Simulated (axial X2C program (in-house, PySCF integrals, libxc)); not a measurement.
# MgH: bond curves with and without spin–orbit coupling

Aim: find the lowest determinant of MgH, scan the bond at several levels and fit the constants, once spin-free and once with spin–orbit coupling.

Method: all-electron X2C, Mg dyall-cv3z, H dyall-v3z; program: an in-house X2C program for linear molecules on PySCF integrals.

All values are calculated.

**The experiment to reproduce.**

Huber and Herzberg, Constants of Diatomic Molecules, 1979 reports, for the gas: bond length Re 1.7297 Å; harmonic wavenumber ωe 1495.2 cm⁻¹.

The runs below are set against these values where they give the same quantity.

## Step 1: Set-up

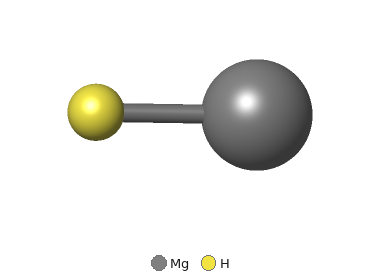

The two atoms at 1.710 Å (magnesium grey, hydrogen yellow).

The input, task.json:

```json
{"zs": [12, 1], "q": 0, "bas": ["dyall-cv3z", "dyall-v3z"], "levels": ["PBE0", "HF", "PW91"], "cc": true, "r0": 1.71, "thr": -2.0, "nmax": 90, "npts": 10, "nst": 2, "ntry": 6}
```

Keys: zs atomic numbers; q charge; bas basis sets; levels methods (HF also brings MP2); cc coupled cluster on or off; r0 starting distance in Å; thr threshold in hartree for freezing inner shells (an s shell follows its p shell); nmax most natural virtual spinors; npts points asked for on the curve; nst determinants followed; ntry starts of the search.

Run with:

```
$ python so2c.py task.json out
```

Spin-free means the one-electron spin-free X2C Hamiltonian; two-component (2c) means X2C with spin–orbit coupling and atomic mean-field two-electron Coulomb and Gaunt terms. Basis: Mg dyall-cv3z contracted to [9s8p6d3f], H dyall-v3z contracted to [6s2p1d]; Gaussian nuclei, density fitting. Masses: Mg 23.985 u, H 1.008 u.

Notation: σ, π±, δ± give the projection m of an orbital's angular momentum (0, ±1, ±2), α and β its spin, Λ and M_S the sums; ω is the projection of a spinor's total angular momentum and Ω the sum. Logs are in hartree.

The results follow Hamiltonian by Hamiltonian and level by level.

## Step 2: State search with PBE0

Determinants are compared with PBE0 at 1.710 Å.

Spin-free determinants:

```tsv
ΔE (eV)	state	open shells
0.00	M_S = 1/2, Λ = 0	beyond closed shells: σα
2.38	M_S = 1/2, Λ = 1	beyond closed shells: π+α
4.89	M_S = 3/2, Λ = 1	beyond closed shells: 2 × σα, π+α
5.71	M_S = 1/2, Λ = 1	beyond closed shells: 2 × σα, π+β
```

Two-component determinants:

```
ΔE (eV)    state                                  open shells
   0.00  Ω = 1/2                excess of +ω over −ω: ω = 1/2
   2.39  Ω = 3/2                excess of +ω over −ω: ω = 3/2
   4.89  Ω = 5/2   excess of +ω over −ω: 2 × ω = 1/2, ω = 3/2
   5.71  Ω = 3/2            excess of +ω over −ω: 3 × ω = 1/2
   5.71  Ω = 1/2  excess of +ω over −ω: 2 × ω = -1/2, ω = 3/2
```

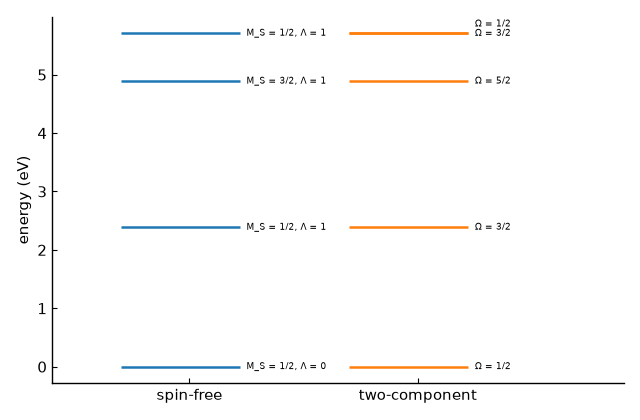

The determinants found, each set from its own lowest.

## Step 3: PBE0, spin-free

State followed: M_S = 1/2, Λ = 0 (beyond closed shells: σα). The scan is laid around 1.740 Å, a first estimate of the minimum, and this SCF restarts from the orbitals of the search.

Output at 1.740 Å:

```text
spin-free X2C-1e  PBE0
basis functions 101  fitting functions 403  grid points 4350
iter        total energy     max residual
   1       -200.737376987     2.91e-01
   2       -200.834043611     3.30e-03
   3       -200.834105547     1.59e-03
   4       -200.834115304     3.02e-04
   5       -200.834115661     6.21e-05
   6       -200.834115689     1.32e-05
   7       -200.834115695     6.86e-06
converged
one-electron -287.59594246  Coulomb 99.86621082  exact exchange -4.09439350  xc functional -12.65948857  nuclear repulsion 3.64949801
```

Along the bond, energies from the lowest point:

```tsv
R (Å)	E (eV)	μ (D)	HOMO (eV)	LUMO (eV)	iterations
1.514	0.2648	-0.74	-4.74	-1.86	11
1.583	0.1148	-0.91	-4.80	-1.93	8
1.636	0.0473	-1.04	-4.85	-1.98	8
1.688	0.0108	-1.17	-4.89	-2.04	8
1.740	0.0000	-1.30	-4.94	-2.09	7
1.801	0.0135	-1.45	-4.99	-2.16	8
1.862	0.0492	-1.59	-5.04	-2.22	8
1.940	0.1197	-1.77	-5.11	-2.30	8
2.036	0.2315	-1.97	-5.20	-2.39	8
2.175	0.4208	-2.21	-5.32	-2.51	9
```

Dipoles are positive if H is the positive end.

Outer orbitals at the reference distance:

```json
{"symmetry": "σα", "occupied": "yes", "ε (eV)": "-8.24", "atomic character": "56% H s, 35% Mg s, 6% Mg p"}
{"symmetry": "σβ", "occupied": "yes", "ε (eV)": "-7.53", "atomic character": "54% H s, 34% Mg s, 9% Mg p"}
{"symmetry": "σα", "occupied": "yes", "ε (eV)": "-4.94", "atomic character": "45% Mg p, 43% Mg s, 10% H s"}
{"symmetry": "σβ", "occupied": "no", "ε (eV)": "-2.09", "atomic character": "48% Mg s, 37% Mg p, 9% H s"}
{"symmetry": "π+α", "occupied": "no", "ε (eV)": "-1.10", "atomic character": "98% Mg p"}
{"symmetry": "π-α", "occupied": "no", "ε (eV)": "-1.10", "atomic character": "98% Mg p"}
{"symmetry": "π+β", "occupied": "no", "ε (eV)": "-0.48", "atomic character": "98% Mg p"}
```

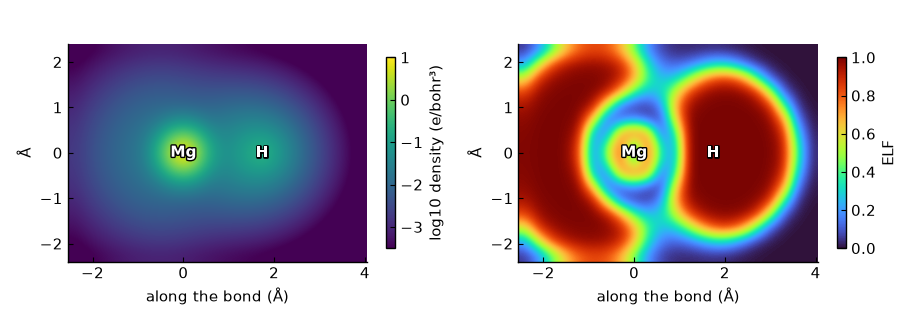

PBE0 fields in a plane through the axis, from a grid of 0.3 Å; Mg lies at z = 0 and H at z = 1.740 Å; the ELF is damped to zero where the density is low.

Re = 1.739 Å, ωe = 1469 cm⁻¹, ωexe = 29.1 cm⁻¹, Be = 5.762 cm⁻¹, De = 1.42 eV, μ = -1.30 D.

## Step 4: HF, spin-free

Output at 1.740 Å:

```text
spin-free X2C-1e  HF
basis functions 101  fitting functions 403  grid points 4350
iter        total energy     max residual
   1       -200.457807632     1.00e-01
   2       -200.464292399     5.66e-03
   3       -200.464853384     4.77e-03
   4       -200.464926756     2.04e-03
   5       -200.464945293     4.94e-04
   6       -200.464951704     6.19e-04
   7       -200.464954580     3.65e-04
   8       -200.464955133     7.20e-05
   9       -200.464955207     2.30e-05
  10       -200.464955213     1.43e-05
  11       -200.464955214     2.04e-06
converged
one-electron -287.54824950  Coulomb 99.85185998  exact exchange -16.41806371  xc functional 0.00000000  nuclear repulsion 3.64949801
```

Re = 1.731 Å, ωe = 1545 cm⁻¹, ωexe = 27.6 cm⁻¹, Be = 5.818 cm⁻¹, De = 1.18 eV, μ = -1.44 D.

## Step 5: PW91, spin-free

The SCF at the reference distance of 1.740 Å:

```text
spin-free X2C-1e  PW91
basis functions 101  fitting functions 403  grid points 4350
iter        total energy     max residual
   1       -200.924032054     3.79e-02
   2       -200.925238834     2.18e-03
   3       -200.925239949     2.12e-03
   4       -200.925276863     1.07e-04
   5       -200.925276902     6.74e-05
   6       -200.925276922     1.36e-05
   7       -200.925276922     2.30e-06
converged
one-electron -287.59906148  Coulomb 99.86251618  exact exchange 0.00000000  xc functional -16.83822962  nuclear repulsion 3.64949801
```

Re = 1.749 Å, ωe = 1424 cm⁻¹, ωexe = 29.9 cm⁻¹, Be = 5.7 cm⁻¹, De = 1.43 eV, μ = -1.27 D.

## Step 6: Correlated methods, spin-free

Correlated methods: 3 electrons correlated (frozen shells, counted by type: Mg 2 s, 1 p; H none), 175 virtual spinors in MP2, 46 natural virtuals in coupled cluster.

Output of the correlated part at 1.740 Å:

```text
correlated 3  virtual 175  natural virtual 46  E(MP2) -0.031327799  MP2 remainder -0.000867516
iter   CCSD correlation   residual
   1     -0.037133004   7.74e-02
   2     -0.040500203   3.26e-02
   3     -0.040757303   9.80e-03
   4     -0.040787911   3.02e-03
   5     -0.040774716   9.58e-04
   6     -0.040782167   3.59e-04
   7     -0.040782110   9.82e-05
   8     -0.040781491   2.85e-05
   9     -0.040781456   9.12e-06
  10     -0.040781523   1.91e-06
  11     -0.040781509   4.77e-07
(T) -0.000441903  T1 0.0210  D1 0.0279  max T2 0.055
```

T1 in the output is the amplitude norm over the root of the electron number; divide by √2 for the Lee–Taylor value.

MP2: Re = 1.726 Å, ωe = 1558 cm⁻¹, Be = 5.852 cm⁻¹, De = 1.38 eV.

CCSD: Re = 1.738 Å, ωe = 1493 cm⁻¹, ωexe = 30 cm⁻¹, Be = 5.769 cm⁻¹, De = 1.39 eV. T1 at Re = 0.015 (Lee–Taylor, the printed value over √2).

CCSD(T): Re = 1.739 Å, ωe = 1489 cm⁻¹, ωexe = 30 cm⁻¹, Be = 5.764 cm⁻¹, De = 1.40 eV. T1 at Re = 0.015 (Lee–Taylor, the printed value over √2).

## Step 7: A higher determinant, spin-free

State: M_S = 1/2, Λ = 1 (beyond closed shells: π+α).

Output at the reference distance:

```text
spin-free X2C-1e  PBE0
basis functions 101  fitting functions 403  grid points 4350
iter        total energy     max residual
   1       -200.661068024     2.91e-01
   2       -200.745876710     3.06e-03
   3       -200.745920110     1.65e-03
   4       -200.745940304     2.98e-04
   5       -200.745941096     1.66e-04
   6       -200.745941486     7.37e-05
   7       -200.745941650     3.08e-05
   8       -200.745941663     1.06e-05
   9       -200.745941663     1.56e-06
converged
one-electron -287.02089767  Coulomb 99.31903613  exact exchange -4.07797389  xc functional -12.61560424  nuclear repulsion 3.64949801
```

```tsv
R (Å)	E above the lowest PBE0 point (eV)
1.514	2.543
1.583	2.432
1.636	2.393
1.688	2.384
1.740	2.399
1.801	2.443
1.862	2.507
1.940	2.612
2.036	2.762
```

Re = 1.679 Å, ωe = 1624 cm⁻¹, ωexe = 28.7 cm⁻¹, Be = 6.182 cm⁻¹, μ = -2.94 D. Te = 2.38 eV.

## Step 8: The spin-free curves together

Energy (eV) of the followed determinant, spin-free, from each level's lowest point:

```tsv
R (Å)	PBE0	HF	MP2	CCSD	CCSD(T)	PW91
1.514	0.265	0.266	0.254	n/a	n/a	0.275
1.583	0.115	0.112	0.104	0.117	0.117	0.123
1.636	0.047	0.043	0.039	0.048	0.048	0.053
1.688	0.011	0.008	0.006	0.011	0.011	0.014
1.740	0.000	0.000	0.000	0.000	0.000	0.000
1.801	0.013	0.019	0.021	0.014	0.014	0.009
1.862	0.049	0.061	0.067	0.052	0.051	0.040
1.940	0.120	0.143	0.153	0.125	0.123	0.103
2.036	0.231	0.269	0.290	n/a	n/a	0.205
2.175	0.421	0.476	0.529	n/a	n/a	0.381
```

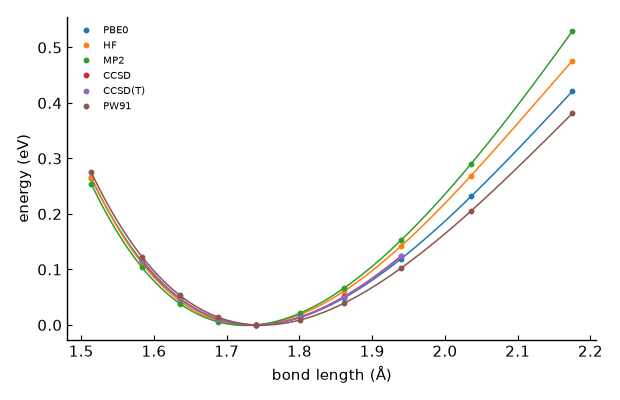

Curves of the followed state, spin-free, each from its own lowest point.

## Step 9: PBE0, 2c

State followed: Ω = 1/2 (excess of +ω over −ω: ω = 1/2). The scan is laid around 1.740 Å, a first estimate of the minimum, and this SCF restarts from the orbitals of the search.

The SCF at the reference distance of 1.740 Å:

```text
two-component X2C + atomic mean field  PBE0
basis functions 101  fitting functions 403  grid points 4350
iter        total energy     max residual
   1       -200.716452815     2.91e-01
   2       -200.813188382     3.30e-03
   3       -200.813250426     1.60e-03
   4       -200.813260265     3.01e-04
   5       -200.813260611     5.93e-05
   6       -200.813260637     1.27e-05
   7       -200.813260641     6.49e-06
converged
one-electron -287.53916213  Coulomb 99.84846012  exact exchange -4.09374846  xc functional -12.65748616  nuclear repulsion 3.64949801  atomic mean-field constant -0.02082203
```

Along the bond, energies from the lowest point:

```tsv
R (Å)	E (eV)	μ (D)	HOMO (eV)	LUMO (eV)	iterations
1.514	0.2650	-0.74	-4.74	-1.86	11
1.583	0.1150	-0.91	-4.80	-1.93	8
1.636	0.0474	-1.04	-4.85	-1.98	8
1.688	0.0109	-1.17	-4.89	-2.04	8
1.740	0.0000	-1.30	-4.94	-2.09	7
1.801	0.0134	-1.45	-4.99	-2.16	8
1.862	0.0491	-1.59	-5.04	-2.22	8
1.940	0.1195	-1.77	-5.11	-2.30	8
2.036	0.2313	-1.97	-5.20	-2.39	8
2.175	0.4205	-2.21	-5.32	-2.51	9
```

Dipoles are positive if H is the positive end.

Outer spinors at the reference distance:

```
   ω  occupied  ε (eV)             atomic character  λ mixture
 1/2       yes   -8.24   56% H s, 35% Mg s, 6% Mg p     100% σ
-1/2       yes   -7.53   54% H s, 34% Mg s, 9% Mg p     100% σ
 1/2       yes   -4.94  45% Mg p, 43% Mg s, 10% H s     100% σ
-1/2        no   -2.09   48% Mg s, 37% Mg p, 9% H s     100% σ
-1/2        no   -1.10                     98% Mg p     100% π
 3/2        no   -1.10                     98% Mg p     100% π
 1/2        no   -0.48                     98% Mg p     100% π
```

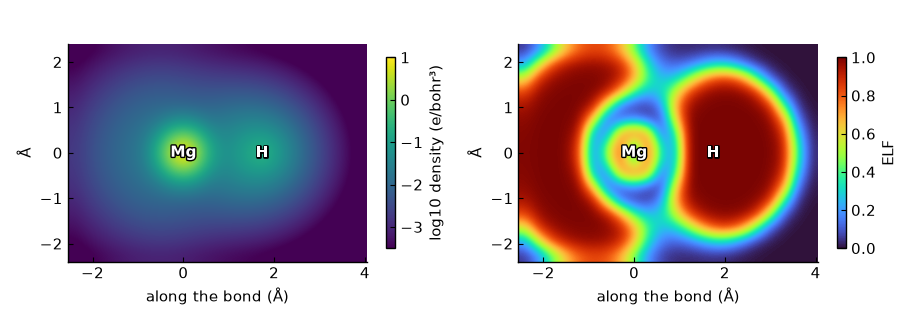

PBE0 fields in a plane through the axis, from a grid of 0.3 Å; Mg lies at z = 0 and H at z = 1.740 Å; the ELF is damped to zero where the density is low.

Re = 1.739 Å, ωe = 1469 cm⁻¹, ωexe = 29.1 cm⁻¹, Be = 5.761 cm⁻¹, De = 1.42 eV, μ = -1.30 D.

## Step 10: HF, 2c

The SCF at the reference distance of 1.740 Å:

```text
two-component X2C + atomic mean field  HF
basis functions 101  fitting functions 403  grid points 4350
iter        total energy     max residual
   1       -200.437019855     1.00e-01
   2       -200.443503296     5.66e-03
   3       -200.444064430     4.77e-03
   4       -200.444137806     2.04e-03
   5       -200.444156348     4.94e-04
   6       -200.444162761     6.19e-04
   7       -200.444165636     3.65e-04
   8       -200.444166190     7.21e-05
   9       -200.444166264     2.30e-05
  10       -200.444166270     1.44e-05
  11       -200.444166271     1.93e-06
converged
one-electron -287.49143805  Coulomb 99.83407383  exact exchange -16.41547803  xc functional 0.00000000  nuclear repulsion 3.64949801  atomic mean-field constant -0.02082203
```

Re = 1.731 Å, ωe = 1545 cm⁻¹, ωexe = 27.6 cm⁻¹, Be = 5.817 cm⁻¹, De = 1.18 eV, μ = -1.44 D.

## Step 11: PW91, 2c

Output at 1.740 Å:

```text
two-component X2C + atomic mean field  PW91
basis functions 101  fitting functions 403  grid points 4350
iter        total energy     max residual
   1       -200.903123942     3.79e-02
   2       -200.904330456     2.18e-03
   3       -200.904331566     2.12e-03
   4       -200.904368488     1.07e-04
   5       -200.904368527     6.75e-05
   6       -200.904368547     1.36e-05
   7       -200.904368547     2.29e-06
converged
one-electron -287.54227042  Coulomb 99.84475244  exact exchange 0.00000000  xc functional -16.83552655  nuclear repulsion 3.64949801  atomic mean-field constant -0.02082203
```

Re = 1.749 Å, ωe = 1424 cm⁻¹, ωexe = 29.9 cm⁻¹, Be = 5.699 cm⁻¹, De = 1.43 eV, μ = -1.27 D.

## Step 12: MP2 and beyond, 2c

Correlated methods: 3 electrons correlated (frozen shells, counted by type: Mg 2 s, 1 p; H none), 175 virtual spinors in MP2, 46 natural virtuals in coupled cluster.

Output of the correlated part at 1.740 Å:

```text
correlated 3  virtual 175  natural virtual 46  E(MP2) -0.031328128  MP2 remainder -0.000867533
iter   CCSD correlation   residual
   1     -0.037133439   7.74e-02
   2     -0.040500681   3.26e-02
   3     -0.040757778   9.80e-03
   4     -0.040788375   3.02e-03
   5     -0.040775181   9.58e-04
   6     -0.040782628   3.59e-04
   7     -0.040782571   9.82e-05
   8     -0.040781952   2.86e-05
   9     -0.040781917   9.12e-06
  10     -0.040781983   1.92e-06
  11     -0.040781969   4.80e-07
(T) -0.000441884  T1 0.0210  D1 0.0279  max T2 0.055
```

MP2: Re = 1.726 Å, ωe = 1558 cm⁻¹, Be = 5.851 cm⁻¹, De = 1.38 eV.

CCSD: Re = 1.738 Å, ωe = 1492 cm⁻¹, ωexe = 30 cm⁻¹, Be = 5.768 cm⁻¹, De = 1.39 eV. T1 at Re = 0.015 (Lee–Taylor, the printed value over √2).

CCSD(T): Re = 1.739 Å, ωe = 1489 cm⁻¹, ωexe = 30 cm⁻¹, Be = 5.763 cm⁻¹, De = 1.40 eV. T1 at Re = 0.015 (Lee–Taylor, the printed value over √2).

## Step 13: A higher determinant, 2c

State: Ω = 3/2 (excess of +ω over −ω: ω = 3/2).

Output at the reference distance:

```text
two-component X2C + atomic mean field  PBE0
basis functions 101  fitting functions 403  grid points 4350
iter        total energy     max residual
   1       -200.640068170     2.91e-01
   2       -200.724933393     3.06e-03
   3       -200.724976847     1.65e-03
   4       -200.724997378     2.96e-04
   5       -200.724998163     1.67e-04
   6       -200.724998549     7.32e-05
   7       -200.724998711     2.90e-05
   8       -200.724998724     1.09e-05
   9       -200.724998724     1.57e-06
converged
one-electron -286.96264720  Coulomb 99.29982973  exact exchange -4.07731253  xc functional -12.61354469  nuclear repulsion 3.64949801  atomic mean-field constant -0.02082203
```

```tsv
R (Å)	E above the lowest PBE0 point (eV)
1.514	2.546
1.583	2.435
1.636	2.395
1.688	2.386
1.740	2.402
1.801	2.445
1.862	2.510
1.940	2.615
2.036	2.764
```

Re = 1.679 Å, ωe = 1624 cm⁻¹, ωexe = 28.7 cm⁻¹, Be = 6.181 cm⁻¹, μ = -2.94 D. Te = 2.39 eV.

## Step 14: The 2c curves together

Energy (eV) of the followed determinant, 2c, from each level's lowest point:

```tsv
R (Å)	PBE0	HF	MP2	CCSD	CCSD(T)	PW91
1.514	0.265	0.266	0.255	n/a	n/a	0.275
1.583	0.115	0.112	0.104	0.117	0.118	0.123
1.636	0.047	0.043	0.039	0.048	0.048	0.054
1.688	0.011	0.008	0.006	0.011	0.011	0.014
1.740	0.000	0.000	0.000	0.000	0.000	0.000
1.801	0.013	0.019	0.021	0.014	0.014	0.009
1.862	0.049	0.061	0.067	0.051	0.051	0.039
1.940	0.120	0.142	0.153	0.125	0.123	0.103
2.036	0.231	0.269	0.290	n/a	n/a	0.205
2.175	0.421	0.476	0.529	n/a	n/a	0.381
```

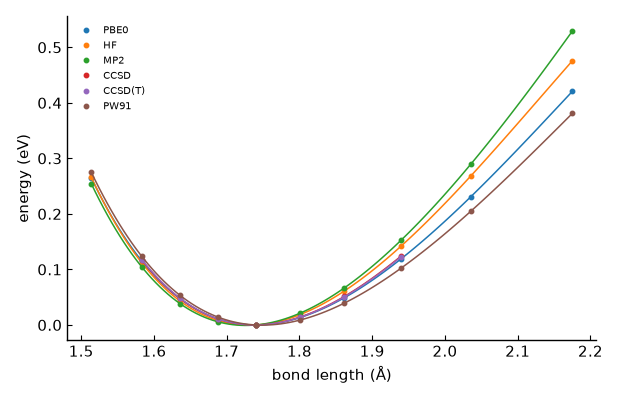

Curves of the followed state, 2c, each from its own lowest point.

The whole job took 13 s on 1 thread of Arm Neoverse V2, shared host; peak memory 0.24 GiB.

## Step 15: Constants

Lowest determinant that the search found at its distance, spin-free: M_S = 1/2, Λ = 0 (beyond closed shells: σα).

Lowest determinant that the search found at its distance, 2c: Ω = 1/2 (excess of +ω over −ω: ω = 1/2).

```tsv
Hamiltonian	level	Re (Å)	ωe (cm⁻¹)	De (eV)	μ (D)
spin-free	PBE0	1.739	1469	1.42	-1.30
spin-free	HF	1.731	1545	1.18	-1.44
spin-free	MP2	1.726	1558	1.38	n/a
spin-free	CCSD	1.738	1493	1.39	n/a
spin-free	CCSD(T)	1.739	1489	1.40	n/a
spin-free	PW91	1.749	1424	1.43	-1.27
2c	PBE0	1.739	1469	1.42	-1.30
2c	HF	1.731	1545	1.18	-1.44
2c	MP2	1.726	1558	1.38	n/a
2c	CCSD	1.738	1492	1.39	n/a
2c	CCSD(T)	1.739	1489	1.40	n/a
2c	PW91	1.749	1424	1.43	-1.27
```

Dipoles are positive if H is the positive end.

Measured (Huber and Herzberg, Constants of Diatomic Molecules, 1979): Re = 1.7297 Å, ωe = 1495.2 cm⁻¹.

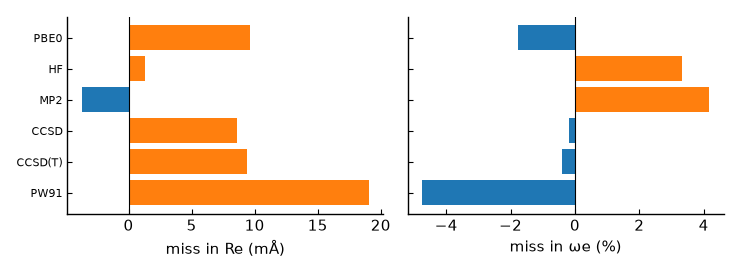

How far each level lies from the measured constants (2c results).

Time per point (s) on 1 thread of Arm Neoverse V2, shared host (2c runs; CCSD comes with the CCSD(T) run); the times are rough: PBE0 0.13, HF 0.054, MP2 0.062, CCSD(T) 0.16, PW91 0.11.

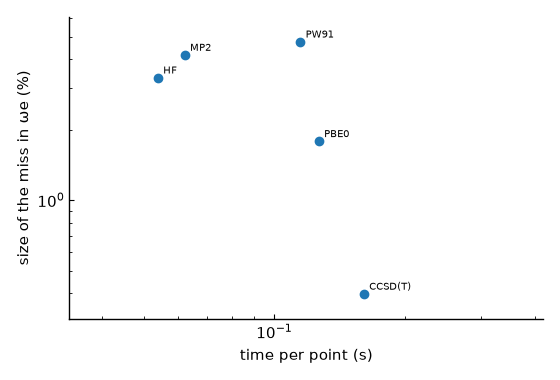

Miss in the wavenumber against time per point.

**Reading.** Judged by the measured constants: best bond length HF (+1 mÅ), worst PW91 (+19 mÅ); best wavenumber CCSD (-0.2 %), worst PW91 (-4.8 %). At CCSD(T), going from spin-free to two-component changes Re by 0 mÅ, ωe by 0.0 %; the spin-free picture holds up (part of it comes from the scalar share of the two-electron terms). De moves by 0.00 eV; both De rest on single-determinant atoms, which can miss part of an open shell's spin–orbit lowering.

De refers to Mg + H, each in the lowest determinant found, which need not be this curve's own limit. Each curve is one determinant whose occupation by symmetry is held fixed; it was picked as the lowest of a PBE0 search that is not exhaustive. De is counted from the lowest determinant-based energies of the atoms at the same level, without counterpoise correction. Density functionals use the spin component along the axis (collinear). Coupled cluster ran in a truncated set of natural virtual spinors; the MP2 energy of the rest was added.
